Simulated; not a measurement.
# Geometry relaxation of CHF₃

System: CHF₃.
Method: RKS PBE0-D4/def2-TZVP.

Figures and captions count atoms from 1; the log counts them from 0 in places.

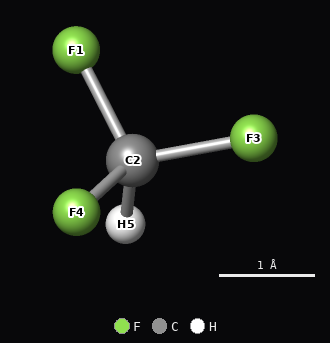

The structure as given in the input (ball-and-stick view, seen at a tilt; atoms are numbered from 1 in the order of the input). Bond lengths as drawn: C–F 1.33 Å and C–H 1.09 Å.

**Input**
```yaml
crystal:
  periodic: [false, false, false]
  atoms:
    - {symbol: F, position_ang: [1.000745, -0.349845, 0.516383]}
    - {symbol: C, position_ang: [-0.124617, -0.025302, 1.150154]}
    - {symbol: F, position_ang: [0.043522, 1.160617, 1.730472]}
    - {symbol: F, position_ang: [-1.100549, 0.078696, 0.249821]}
    - {symbol: H, position_ang: [-0.373977, -0.783656, 1.896144]}
basis:
  gaussian: {orbitals: def2-TZVP}
hamiltonian: {xc: pbe0, dispersion: d4}
relax: {f_tol: 0.005, max_steps: 200}
```

Hardware: 4 threads of Arm Neoverse V1, 23 GiB of memory available, shared host.

Launch command:
```bash
dft run in.yaml --threads 4 --pin off --events-out ev --progress --plain --max-ram 9574MiB
```

**Log**
```
Functional definition: PBE0
  name "PBE0"
  cite "Adamo & Barone, J. Chem. Phys. 110, 6158 (1999) doi:10.1063/1.478522"
  cite "Perdew, Burke & Ernzerhof, Phys. Rev. Lett. 77, 3865 (1996) doi:10.1103/PhysRevLett.77.3865"
  parent pbe
  parameter a = 0.25
  parameter kappa = 0.804
  parameter beta = 0.06672455060314922
  exchange = (1 - a)*pbe_x(kappa = kappa, mu = beta*pi^2/3) + a*exact_x
  correlation = pbe_c(beta = beta)
692 factors; their error is unknown
mean field evaluation 1: about -9197.6968 eV, gradient 3.5e1 eV
mean field evaluation 2: about -9196.6449 eV, gradient 4.6e1 eV
mean field evaluation 4: about -9199.2088 eV, gradient 8.3e-1 eV
mean field evaluation 8: about -9199.2385 eV, gradient 3.4e-1 eV
mean field evaluation 16: about -9199.2386 eV, gradient 3.0e-5 eV
mean field -9199.23859409 eV, -338.0657828651 hartree, gradient 3.0e-5 eV, S^2 0.000000; 0 other end points of the search recorded, 0 dependent functions left out
the calculation of the forces begins
reference -9199.23860858 eV, -338.0657833975 hartree; 17, 17 occupied and 113, 113 virtual orbitals, 692 factors
relax step   1: F+E_penalty+E_count = -9199.27687002 eV  Δ(F+E_penalty+E_count) = +0.000e0 eV  max|allowed force component| = 3.523e-2 eV/Å  Δτ_max = 0.0000 Å  (25 SCF iters, accepted)
these checks for a lower state are left out or cut short: starts, cluster_reference, orbital_swaps, neighbouring_geometries, increment
692 factors; their error is unknown
mean field -9199.23860508 eV, -338.0657832689 hartree, gradient 1.7e-5 eV, S^2 0.000000; 0 other end points of the search recorded, 0 dependent functions left out
the calculation of the forces begins
reference -9199.23861957 eV, -338.0657838014 hartree; 17, 17 occupied and 113, 113 virtual orbitals, 692 factors
relax step   2: F+E_penalty+E_count = -9199.27688079 eV  Δ(F+E_penalty+E_count) = -1.077e-5 eV  max|allowed force component| = 1.696e-2 eV/Å  Δτ_max = 0.0003 Å  (31 SCF iters, accepted)
these checks for a lower state are left out or cut short: starts, cluster_reference, orbital_swaps, neighbouring_geometries, increment
692 factors; their error is unknown
mean field -9199.23860904 eV, -338.0657834144 hartree, gradient 1.7e-5 eV, S^2 0.000000; 0 other end points of the search recorded, 0 dependent functions left out
the calculation of the forces begins
reference -9199.23862353 eV, -338.0657839469 hartree; 17, 17 occupied and 113, 113 virtual orbitals, 692 factors
relax step   3: F+E_penalty+E_count = -9199.27688482 eV  Δ(F+E_penalty+E_count) = -4.032e-6 eV  max|allowed force component| = 3.604e-4 eV/Å  Δτ_max = 0.0003 Å  (31 SCF iters, accepted)
692 factors; their error is unknown
mean field evaluation 32: about -9199.2099 eV, gradient 3.3e-1 eV
```

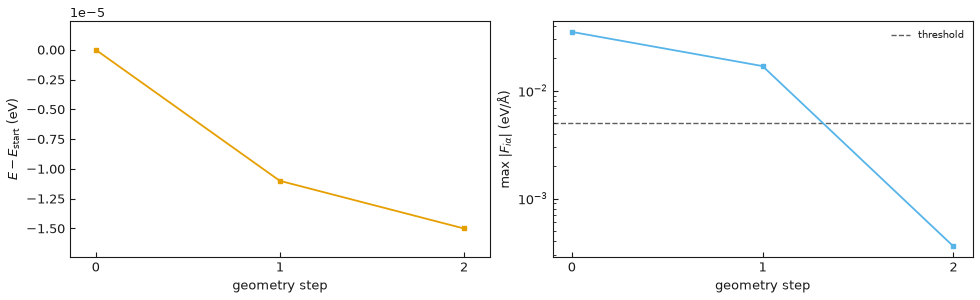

Progress of the relaxation, step by step (the first geometry is step 0 here and step 1 in the log). No atom moves by more than 0.005 Å after the best rigid fit. After 2 geometry steps the energy has fallen by next to nothing (0.0 eV). The largest force component goes from 0.035 to 0.00036 eV/Å.

```
mean field -9199.23860904 eV, -338.0657834144 hartree, gradient 1.7e-5 eV, S^2 0.000000; 1 other end points of the search recorded, 0 dependent functions left out
the calculation of the forces begins
reference -9199.23862353 eV, -338.0657839469 hartree; 17, 17 occupied and 113, 113 virtual orbitals, 692 factors
Total energy: -9199.27689931 eV, -338.0671905557 hartree
Atom 0 at     1.000884    -0.349850     0.516674 Å, force     0.000360    -0.000158    -0.000133 eV/Å
Atom 1 at    -0.124660    -0.025510     1.149581 Å, force    -0.000094    -0.000256     0.000147 eV/Å
Atom 2 at     0.043522     1.160568     1.730566 Å, force     0.000037     0.000335     0.000261 eV/Å
Atom 3 at    -1.100706     0.078735     0.250093 Å, force    -0.000344    -0.000003    -0.000236 eV/Å
Atom 4 at    -0.373916    -0.783433     1.896060 Å, force     0.000041     0.000082    -0.000039 eV/Å
Dipole moment:    -0.073823    -0.224473     0.221090 e Å
```

**Trajectory as extended XYZ (Å, eV, eV/Å), 3 frames, from step=1 to step=3**
```
5
Properties=species:S:1:pos:R:3:forces:R:3 step=1 energy=-9199.27687
F     1.0007   -0.3498    0.5164   -0.0033   0.0018   0.0114
C    -0.1246   -0.0253    1.1502   -0.0028  -0.0112  -0.0352
F     0.0435    1.1606    1.7305    0.0011   0.0066   0.0071
F    -1.1005    0.0787    0.2498    0.0045   0.0001   0.0147
H    -0.3740   -0.7837    1.8961    0.0006   0.0027   0.0021
5
Properties=species:S:1:pos:R:3:forces:R:3 step=2 energy=-9199.27688
F     1.0009   -0.3499    0.5166   -0.0030   0.0022   0.0049
C    -0.1246   -0.0253    1.1498   -0.0030  -0.0104  -0.0170
F     0.0435    1.1605    1.7305    0.0012   0.0068   0.0037
F    -1.1007    0.0787    0.2500    0.0046   0.0006   0.0073
H    -0.3739   -0.7835    1.8960    0.0002   0.0009   0.0011
5
Properties=species:S:1:pos:R:3:forces:R:3 step=3 energy=-9199.27688
F     1.0009   -0.3498    0.5167    0.0004  -0.0002  -0.0001
C    -0.1247   -0.0255    1.1496   -0.0001  -0.0003   0.0001
F     0.0435    1.1606    1.7306    0.0000   0.0003   0.0003
F    -1.1007    0.0787    0.2501   -0.0003   0.0000  -0.0002
H    -0.3739   -0.7834    1.8961    0.0000   0.0001   0.0000
```

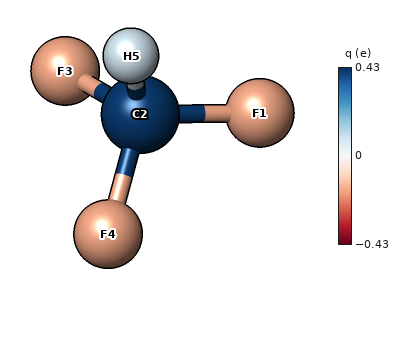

Mulliken charges, as the colour of each atom (ball-and-stick view, seen at a tilt; atoms are numbered from 1 in the order of the input; Mulliken charges depend strongly on the basis). By element: F −0.16, C +0.41 and H +0.08 e.

**Key numbers**

| quantity | value |
| --- | --- |
| outcome | converged |
| total energy | −9199.2769 eV |
| mean-field energy | −9199.2386 eV |
| dispersion energy | −0.0383 eV |
| SCF solution under orbital rotations | stable |
| largest force (length of the vector) at the end | under 0.001 eV/Å |
| dipole moment | 1.55 D |
| wall time | 3.4 s (CPU time 12 s) |
| peak memory | 0.42 GiB |
